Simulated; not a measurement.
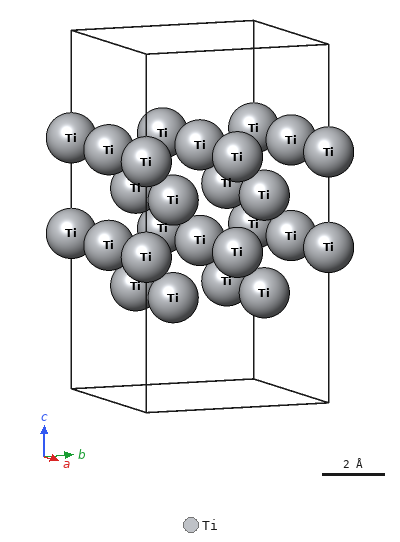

Figure 1. The input geometry (spheres-only view of the cell of the calculation, with the vacuum cut short, seen slightly off an axis). An atom can appear more than once, as a periodic image.

**Single-point calculation, with input and output: Ti**

Ti (slab, 16 atoms in the cell), computed with DFT PBE+D3(BJ), scalar-relativistic, plane waves, PAW, PAW set soft_1, no spin polarisation.

The structure derives from an entry of the Crystallography Open Database. Figures and captions count atoms from 1; the log counts them from 0 in places.

Output
```
Engine: dft, x86_64-unknown-linux-gnu
Pseudopotentials: kind: paw
Pseudopotential: Ti, paw, valence charge 12, recommended cutoff 420 eV (normal), [file]
Functional definition: PBE
  parameter kappa = 0.804
  parameter beta = 0.06672455060314922
  exchange = pbe_x(kappa = kappa, mu = beta*pi^2/3)
  correlation = pbe_c(beta = beta)
Crystal: 16 atoms, lattice volume = 891.338 Å³
Basis set: ecut = 420 eV, 17413 PW (Γ), exchange–correlation on 90×90×300 points (8 copies of the dense FFT grid, shifted against one another)
Bands: 116, of which v1, the nominal top of the filled ones, is band 96 counted from 1 (95 counted from 0)
Symmetry: 32 space group operations
Space group: P4mm (ITA 99), of the structure as read, at distance tolerance 9.6e-5 Å
k-points: 6 of 16
Non-local potential: Ti, projectors of the file, l = 0: 3, l = 1: 2, l = 2: 3, l = 3: 1
PAW form: soft (Blöchl's): semilocal exchange-correlation on the pseudo side does not see the compensation charge
PAW one-centre angular grid: Ti, 590 points (default); XC on 64 Gauss nodes
Initial density: superposition of atomic densities (neutral atoms: chi_scale 0, normalization atom)
Initial wavefunctions: pseudopotential atomic-orbital guess
Functional: x = pbe(κ = 0.804, μ = 0.2195149727645171), c = pbe(β = 0.06672455060314922)
SCF iter   1: F=—  HF=-40016.394484 eV  |F-HF|=—  |Δ(HF+E_count)|=         —  Δρ=6.65e-2  dr2=2.79e2  ethr=3.10e-3  p=-0.000 e·Å  D=-2.18e-7 V/Å  ΔV_dip=0.00 eV  dr2_dipole=6.46e-1  V_vac-E_F(+/−)=8.40/8.40 eV  ⟨swp⟩=8.8  Hψ=3108  notcnv=0
efield: sawtooth ramp at fractional position 0.7715 (placed from the atoms, in the widest stretch of the axis that holds none; the zero of the levels goes with the place), width 0.0400; the density the first Hamiltonian is built on has a dipole p = -0.000 e·Å; the dipole correction subtracts the counter field D = -2.18e-7 V/Å, which shifts the + side's vacuum level by +0.00 eV against the − side's; the planar-averaged density in the ramp window peaks in size at 8.7e-7 e/Å³
preconditioner: auto → LDOS  [metal: Δε(μ)=0.045 eV  Ē_g=2.939 eV  σ=0.100 eV  W_gap=0.25  n_scr=130 (ndim 8)  ℏωp=10.0 eV  f_vac=0.582  D(μ)=20.79/eV (n_scr^D=130)  β→1.0]
SCF iter   2: F=—  HF=-40014.640780 eV  |F-HF|=—  |Δ(HF+E_count)|=    1.75e0  Δρ=9.44e-2  dr2=5.31e2  ethr=3.10e-3  p=-0.177 e·Å  D=-3.59e-2 V/Å  ΔV_dip=0.78 eV  dr2_dipole=5.13e0  V_vac-E_F(+/−)=0.98/0.20 eV  ⟨swp⟩=11.7  Hψ=4688  notcnv=0  defer=36
SCF iter   3: F=—  HF=-39992.619176 eV  |F-HF|=—  |Δ(HF+E_count)|=    2.20e1  Δρ=2.96e-2  dr2=3.87e1  ethr=3.10e-3  p=-0.121 e·Å  D=-2.45e-2 V/Å  ΔV_dip=0.53 eV  dr2_dipole=1.43e0  V_vac-E_F(+/−)=3.44/2.90 eV  ⟨swp⟩=6.7  Hψ=2306  notcnv=0  defer=29
SCF iter   4: F=—  HF=-39991.978748 eV  |F-HF|=—  |Δ(HF+E_count)|=   6.40e-1  Δρ=9.22e-3  dr2=6.42e0  ethr=3.10e-3  p=-0.090 e·Å  D=-1.82e-2 V/Å  ΔV_dip=0.40 eV  dr2_dipole=5.17e-2  V_vac-E_F(+/−)=4.24/3.84 eV  ⟨swp⟩=8.7  Hψ=1986  notcnv=0  defer=17
SCF iter   5: F=—  HF=-39991.630967 eV  |F-HF|=—  |Δ(HF+E_count)|=   3.48e-1  Δρ=3.12e-3  dr2=2.27e-1  ethr=3.10e-3  p=0.026 e·Å  D=5.33e-3 V/Å  ΔV_dip=-0.12 eV  dr2_dipole=2.95e-2  V_vac-E_F(+/−)=3.79/3.91 eV  ⟨swp⟩=2.7  Hψ=929  notcnv=0  defer=17
SCF iter   6: F=—  HF=-39991.630355 eV  |F-HF|=—  |Δ(HF+E_count)|=   6.12e-4  Δρ=1.93e-3  dr2=1.85e-1  ethr=1.18e-4  p=0.046 e·Å  D=9.26e-3 V/Å  ΔV_dip=-0.20 eV  dr2_dipole=2.69e-2  V_vac-E_F(+/−)=3.67/3.87 eV  ⟨swp⟩=2.8  Hψ=1035  notcnv=0  defer=19
SCF iter   7: F=—  HF=-39991.627477 eV  |F-HF|=—  |Δ(HF+E_count)|=   2.88e-3  Δρ=8.42e-4  dr2=5.40e-2  ethr=9.64e-5  p=0.037 e·Å  D=7.61e-3 V/Å  ΔV_dip=-0.17 eV  dr2_dipole=6.76e-3  V_vac-E_F(+/−)=3.56/3.73 eV  ⟨swp⟩=2.5  Hψ=864  notcnv=0  defer=18
SCF iter   8: F=—  HF=-39991.623000 eV  |F-HF|=—  |Δ(HF+E_count)|=   4.48e-3  Δρ=4.73e-4  dr2=2.13e-2  ethr=2.81e-5  p=0.026 e·Å  D=5.35e-3 V/Å  ΔV_dip=-0.12 eV  dr2_dipole=2.91e-3  V_vac-E_F(+/−)=3.44/3.56 eV  ⟨swp⟩=1.8  Hψ=712  notcnv=0  defer=18
SCF iter   9: F=—  HF=-39991.621963 eV  |F-HF|=—  |Δ(HF+E_count)|=   1.04e-3  Δρ=2.00e-4  dr2=1.49e-3  ethr=1.11e-5  p=0.009 e·Å  D=1.75e-3 V/Å  ΔV_dip=-0.04 eV  dr2_dipole=1.08e-4  V_vac-E_F(+/−)=3.30/3.34 eV  ⟨swp⟩=3.8  Hψ=1048  notcnv=0  defer=19
SCF iter  10: F=—  HF=-39991.622243 eV  |F-HF|=—  |Δ(HF+E_count)|=   2.80e-4  Δρ=8.83e-5  dr2=3.41e-4  ethr=7.77e-7  p=-0.004 e·Å  D=-8.04e-4 V/Å  ΔV_dip=0.02 eV  dr2_dipole=4.89e-5  V_vac-E_F(+/−)=3.24/3.22 eV  ⟨swp⟩=3.5  Hψ=1177  notcnv=0  defer=18
SCF iter  11: F=—  HF=-39991.622249 eV  |F-HF|=—  |Δ(HF+E_count)|=   5.22e-6  Δρ=3.97e-5  dr2=3.05e-5  ethr=1.78e-7  p=-0.003 e·Å  D=-5.24e-4 V/Å  ΔV_dip=0.01 eV  dr2_dipole=1.00e-7  V_vac-E_F(+/−)=3.25/3.24 eV  ⟨swp⟩=2.2  Hψ=869  notcnv=0  defer=18
SCF iter  12: F=—  HF=-39991.621899 eV  |F-HF|=—  |Δ(HF+E_count)|=   3.50e-4  Δρ=1.17e-5  dr2=6.17e-6  ethr=1.59e-8  p=-0.002 e·Å  D=-4.55e-4 V/Å  ΔV_dip=0.01 eV  dr2_dipole=3.77e-8  V_vac-E_F(+/−)=3.26/3.25 eV  ⟨swp⟩=2.8  Hψ=893  notcnv=0  defer=18
SCF iter  13: F=—  HF=-39991.621900 eV  |F-HF|=—  |Δ(HF+E_count)|=   1.28e-6  Δρ=6.14e-6  dr2=8.31e-7  ethr=3.21e-9  p=-0.002 e·Å  D=-4.32e-4 V/Å  ΔV_dip=0.01 eV  dr2_dipole=1.74e-9  V_vac-E_F(+/−)=3.26/3.25 eV  ⟨swp⟩=2.5  Hψ=834  notcnv=0  defer=18
SCF iter  14: F=-39991.621900 eV  HF=-39991.621900 eV  |F-HF|=9.35e-9  |Δ(HF+E_count)|=   1.80e-7  Δρ=1.10e-6  dr2=1.78e-8  ethr=5.21e-11  p=-0.002 e·Å  D=-4.17e-4 V/Å  ΔV_dip=0.01 eV  dr2_dipole=7.91e-10  V_vac-E_F(+/−)=3.26/3.25 eV  ⟨swp⟩=17.8  Hψ=4246  notcnv=0
SCF 1 converged in 14 iterations: F = -39991.621900 eV  dr2 = 1.78e-8
  greatest PAW one-centre occupation: 0.999 electrons in one spin orbital (limit 2), on the Ti atom at site 3 (counted from 0), in its partial waves of l = 0
```

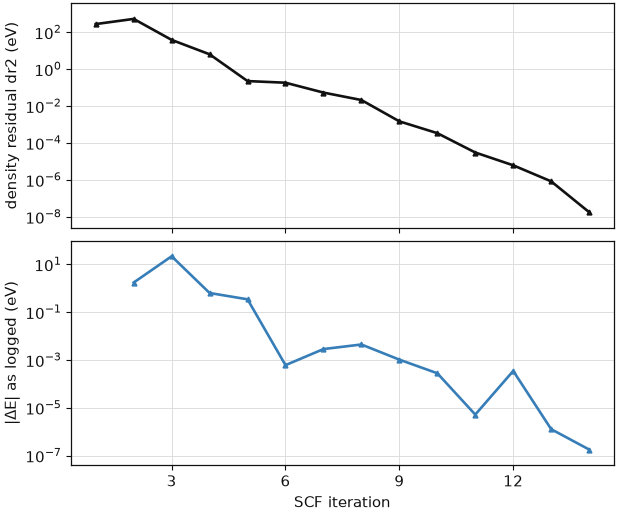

Figure 2. Convergence of the self-consistent field: density residual dr2 and size of the energy change against the SCF iteration. The residual falls almost steadily, with no more than small rises.

```
SCF converged after 14 iterations
Free energy (F): -39991.621900 eV
Harris-Foulkes:  -39991.621900 eV  (|F-HF|=9.35e-9)
Internal energy: -39991.477871 eV  (E = F + TS)
E sigma→0 (E₀):  -39991.549886 eV
Entropy (-TS):   -0.144029 eV (-9.002 meV/atom)
Fermi energy:    1.938242 eV
Dipole field:    D = -0.000435 V/Å  (p = -0.002141 e·Å, saw-weighted, corrected)
Work function:   Φ+ = 3.2578 eV   Φ− = 3.2484 eV
Levels:          The Fermi level and band energies are counted from a zero that moves with the ramp; work functions are not
--- Per-component energies (eV) ---
  E_band       = -4668.003892
  E_kinetic    = 4497.504921
  E_local      = -165515.766837  (includes V_loc(G=0)·N_el)
  E_nonlocal   = 977.187148
  E_hartree    = 80238.969589
  E_xc         = -1848.619025
  E_vxc        = -2313.734007  (∫ρ·V_xc dr)
  E_paw        = -16680.031449  (= ΣΔE_a)
  E_vpaw       = -2791.135221  (= ΣTr[D̂ρ^β])
  E_aug_tail   = -0.001231  (compensation charges beyond the density's cutoff)
  E_efield     = 0.000000  (sawtooth field / dipole correction)
  E_vefield    = 0.001356  (∫n·V_field dr)
  E_ewald      = 58345.745183
  E_disp       = -6.466170  (pairwise vdW)
  E_smearing   = -0.144029  (= −TS)
  E_closure    = -0.000000  (closes the sum)
  Σ components = -39991.621900   (vs F -39991.621900, Δ=0.00e0)
--- Forces (eV/Å), atoms counted from 1 ---
  atom   1  Ti    -0.00000000     0.00000000     0.33994975
  atom   2  Ti    -0.00000000    -0.00000000     0.33994975
  atom   3  Ti    -0.00000000    -0.00000000     0.33994975
  atom   4  Ti    -0.00000000     0.00000000     0.33994975
  atom   5  Ti     0.00000000     0.00000000    -0.31619216
  atom   6  Ti     0.00000000     0.00000000    -0.31619216
  atom   7  Ti     0.00000000     0.00000000    -0.31619216
  atom   8  Ti     0.00000000     0.00000000    -0.31619216
  atom   9  Ti    -0.00000000    -0.00000000     0.00389659
  atom  10  Ti    -0.00000000     0.00000000     0.00389659
  atom  11  Ti     0.00000000     0.00000000     0.00389659
  atom  12  Ti     0.00000000     0.00000000     0.00389659
  atom  13  Ti     0.00000000    -0.00000000    -0.02761763
  atom  14  Ti     0.00000000     0.00000000    -0.02761763
  atom  15  Ti     0.00000000     0.00000000    -0.02761763
  atom  16  Ti     0.00000000    -0.00000000    -0.02761763
  max |Σ_I F_I| component: 1.46e-4 eV/Å
--- Band table (eV; the first three rows and the last of 6) ---
  k-point 0: bands = ["-54.9781", "-54.9586", "-54.9586", "-54.9459", "-54.9066", "-54.8846", "-54.8846", "-54.8717", "-54.2810", "-54.2298", "-54.2298", "-54.2161", "-54.1651", "-54.1651", "-54.1511", "-54.1238", "-31.3856", "-31.3856", "-31.3617", "-31.3435", "-31.3435", "-31.3124", "-31.3117", "-31.3117", "-31.2951", "-31.2951", "-31.2888", "-31.2591", "-31.2591", "-31.2537", "-31.2537", "-31.2411", "-31.1477", "-31.1477", "-31.1072", "-31.1072", "-31.0904", "-31.0904", "-31.0418", "-31.0418", "-30.6779", "-30.6779", "-30.6750", "-30.6750", "-30.6638", "-30.6556", "-30.6556", "-30.5298", "-30.5225", "-30.5225", "-30.4848", "-30.4369", "-30.4369", "-30.3728", "-30.3728", "-30.3592", "-30.2953", "-30.2953", "-30.2924", "-30.2924", "-30.2919", "-30.2919", "-30.2447", "-30.2447", "-3.3656", "-1.8312", "-0.4962", "-0.4962", "-0.4878", "-0.4878", "-0.2953", "-0.0476", "-0.0452", "-0.0413", "-0.0180", "0.0939", "0.0939", "0.0987", "0.0987", "0.9731", "0.9989", "1.0196", "1.2715", "1.2715", "1.4101", "1.4101", "1.5424", "1.5424", "1.5585", "1.5585", "1.8137", "1.8137", "1.8341", "1.8341", "1.9114", "1.9114", "2.1238", "2.2245", "2.3262", "2.3262", "2.3275", "2.3275", "2.6502", "2.7670", "2.7670", "2.7784", "2.7784", "2.9305", "2.9305", "2.9908", "2.9908", "3.1530", "3.2275", "3.2275", "3.3978", "3.3978"]
  k-point 1: bands = ["-54.9752", "-54.9615", "-54.9567", "-54.9477", "-54.9034", "-54.8878", "-54.8827", "-54.8736", "-54.2754", "-54.2407", "-54.2278", "-54.2181", "-54.1630", "-54.1555", "-54.1532", "-54.1279", "-31.3816", "-31.3764", "-31.3645", "-31.3321", "-31.3318", "-31.3263", "-31.3064", "-31.2944", "-31.2916", "-31.2822", "-31.2765", "-31.2705", "-31.2568", "-31.2495", "-31.2366", "-31.2113", "-31.1736", "-31.1417", "-31.1363", "-31.1195", "-31.1131", "-31.0836", "-31.0733", "-31.0492", "-30.6876", "-30.6855", "-30.6796", "-30.6658", "-30.6627", "-30.6515", "-30.6460", "-30.5615", "-30.5162", "-30.5093", "-30.4641", "-30.4555", "-30.4461", "-30.3777", "-30.3392", "-30.3331", "-30.3025", "-30.2967", "-30.2950", "-30.2944", "-30.2925", "-30.2870", "-30.2612", "-30.2570", "-3.0974", "-1.6078", "-1.3237", "-0.4727", "-0.2871", "-0.2837", "-0.1637", "0.0217", "0.0313", "0.0316", "0.0619", "0.1490", "0.2717", "0.2839", "0.2995", "1.0332", "1.0516", "1.0602", "1.1002", "1.1508", "1.1893", "1.3957", "1.4083", "1.5305", "1.5797", "1.6176", "1.6375", "1.7800", "1.7885", "1.8426", "1.9254", "1.9680", "1.9989", "2.1289", "2.1863", "2.2302", "2.3800", "2.4192", "2.5357", "2.6370", "2.8100", "2.8168", "2.8645", "2.8883", "2.9294", "2.9830", "3.0067", "3.0275", "3.0896", "3.0950", "3.2396", "3.2912"]
  k-point 2: bands = ["-54.9683", "-54.9683", "-54.9522", "-54.9522", "-54.8956", "-54.8956", "-54.8781", "-54.8781", "-54.2603", "-54.2603", "-54.2229", "-54.2229", "-54.1581", "-54.1581", "-54.1395", "-54.1395", "-31.3726", "-31.3726", "-31.3545", "-31.3545", "-31.3076", "-31.3076", "-31.3015", "-31.3015", "-31.2920", "-31.2920", "-31.2544", "-31.2544", "-31.2354", "-31.2354", "-31.2036", "-31.2036", "-31.1802", "-31.1802", "-31.1450", "-31.1450", "-31.1273", "-31.1273", "-31.0667", "-31.0667", "-30.6955", "-30.6955", "-30.6764", "-30.6764", "-30.6411", "-30.6411", "-30.6212", "-30.6212", "-30.4967", "-30.4967", "-30.4727", "-30.4727", "-30.4056", "-30.4056", "-30.3026", "-30.3026", "-30.2994", "-30.2994", "-30.2931", "-30.2931", "-30.2914", "-30.2914", "-30.2885", "-30.2885", "-2.3502", "-2.3502", "-1.0366", "-1.0366", "0.0017", "0.0017", "0.0662", "0.0662", "0.0752", "0.0752", "0.2534", "0.2534", "0.5936", "0.5936", "0.6679", "0.6679", "0.7133", "0.7133", "1.2243", "1.2243", "1.2280", "1.2280", "1.3909", "1.3909", "1.5163", "1.5163", "1.5344", "1.5344", "1.8766", "1.8766", "2.0182", "2.0182", "2.1104", "2.1104", "2.2192", "2.2192", "2.2272", "2.2272", "2.3433", "2.3433", "2.7006", "2.7006", "2.8124", "2.8124", "2.8615", "2.8615", "3.0713", "3.0713", "3.1095", "3.1095", "3.2719", "3.2719"]
  k-point 5: bands = ["-54.9603", "-54.9603", "-54.9603", "-54.9603", "-54.8869", "-54.8869", "-54.8869", "-54.8869", "-54.2438", "-54.2438", "-54.2438", "-54.2438", "-54.1466", "-54.1466", "-54.1466", "-54.1466", "-31.3606", "-31.3606", "-31.3606", "-31.3606", "-31.2943", "-31.2943", "-31.2943", "-31.2943", "-31.2278", "-31.2278", "-31.2278", "-31.2278", "-31.2124", "-31.2124", "-31.2124", "-31.2124", "-31.1720", "-31.1720", "-31.1720", "-31.1720", "-31.1551", "-31.1551", "-31.1551", "-31.1551", "-30.6822", "-30.6822", "-30.6822", "-30.6822", "-30.6014", "-30.6014", "-30.6014", "-30.6014", "-30.5348", "-30.5348", "-30.5348", "-30.5348", "-30.3597", "-30.3597", "-30.3597", "-30.3597", "-30.2944", "-30.2944", "-30.2944", "-30.2944", "-30.2693", "-30.2693", "-30.2693", "-30.2693", "-1.4642", "-1.4642", "-1.4642", "-1.4642", "-0.1556", "-0.1556", "-0.1556", "-0.1556", "0.7680", "0.7680", "0.7680", "0.7680", "0.7831", "0.7831", "0.7831", "0.7831", "0.9490", "0.9490", "0.9490", "0.9490", "1.2178", "1.2178", "1.2178", "1.2178", "1.3533", "1.3533", "1.3533", "1.3533", "1.8116", "1.8116", "1.8116", "1.8116", "1.8370", "1.8370", "1.8370", "1.8370", "2.1106", "2.1106", "2.1106", "2.1106", "2.6154", "2.6154", "2.6154", "2.6154", "2.7712", "2.7712", "2.7712", "2.7712", "2.8396", "2.8396", "2.8396", "2.8396"]
```

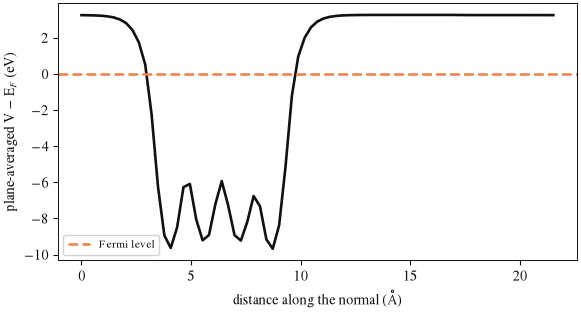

Figure 3. Plane average of the electrostatic potential energy of an electron across the cell, from the Fermi level. The vacuum level lies 3.26 eV above the Fermi level.

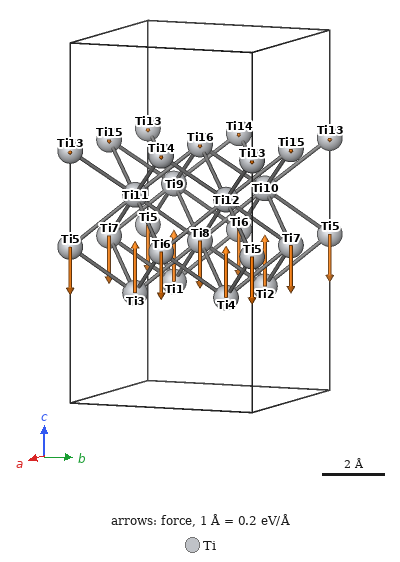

Figure 4. Forces on the atoms as orange arrows (ball-and-stick view of the cell of the calculation, with the vacuum cut short, seen slightly off an axis; atoms are numbered from 1 in the order of the input); the smallest are left out. The largest act on Ti1, Ti2, Ti3, Ti4 (0.34 eV/Å); Ti5, Ti6, Ti7, Ti8 (0.32 eV/Å). The geometry is not a stationary point of this energy.

This output came from the following input.

Input
```yaml
crystal:
  lattice:
    - [6.3907684676, 0.0, 0.0]
    - [0.0, 6.3907684676, 0.0]
    - [0.0, 0.0, 21.8241032997]
  atoms:
    - { symbol: Ti, position: [0.25, 0.25, 0.1832835899] }
    - { symbol: Ti, position: [0.25, 0.75, 0.1832835899] }
    - { symbol: Ti, position: [0.75, 0.25, 0.1832835899] }
    - { symbol: Ti, position: [0.75, 0.75, 0.1832835899] }
    - { symbol: Ti, position: [0.0, 0.0, 0.2564912767] }
    - { symbol: Ti, position: [0.0, 0.5, 0.2564912767] }
    - { symbol: Ti, position: [0.5, 0.0, 0.2564912767] }
    - { symbol: Ti, position: [0.5, 0.5, 0.2564912767] }
    - { symbol: Ti, position: [0.25, 0.25, 0.3295143034] }
    - { symbol: Ti, position: [0.25, 0.75, 0.3295143034] }
    - { symbol: Ti, position: [0.75, 0.25, 0.3295143034] }
    - { symbol: Ti, position: [0.75, 0.75, 0.3295143034] }
    - { symbol: Ti, position: [0.0, 0.0, 0.3997462429] }
    - { symbol: Ti, position: [0.0, 0.5, 0.3997462429] }
    - { symbol: Ti, position: [0.5, 0.0, 0.3997462429] }
    - { symbol: Ti, position: [0.5, 0.5, 0.3997462429] }
basis:
  ecutwfc: 420
kpoints:
  mp_grid: { grid: [4, 4, 1] }
hamiltonian:
  xc: pbe
  pseudopotentials: { kind: paw, paw: { folder: soft_1 } }
  dispersion: d3bj
scf:
  occupations: { method: gaussian, width: 0.1 }
output:
  forces: true
  eigenvalues: true
efield:
  axis: 3
  dipole_correction: true
  ramp_width: 0.04
```

Launch command:
```bash
dft run input.yaml --threads 4 --pin off --max-ram 12288MiB --backend cpu --events-out ev --progress --plain --runs-dir out
```

Summary

```tsv
quantity	value
outcome	converged
electrons treated	192
free energy	−39991.6219 eV
work function, top face	3.26 eV
work function, bottom face	3.25 eV
Fermi energy	1.938 eV
gap on the k-point mesh	none (metallic)
work function (upper face)	3.26 eV
largest force (length of the vector)	0.340 eV/Å
hardware	4 threads of Intel Xeon @ 2.50GHz (Skylake/Cascade Lake), 32 GiB of memory available, shared host
wall time	23 s (CPU time 85 s)
peak memory	2 GiB
```
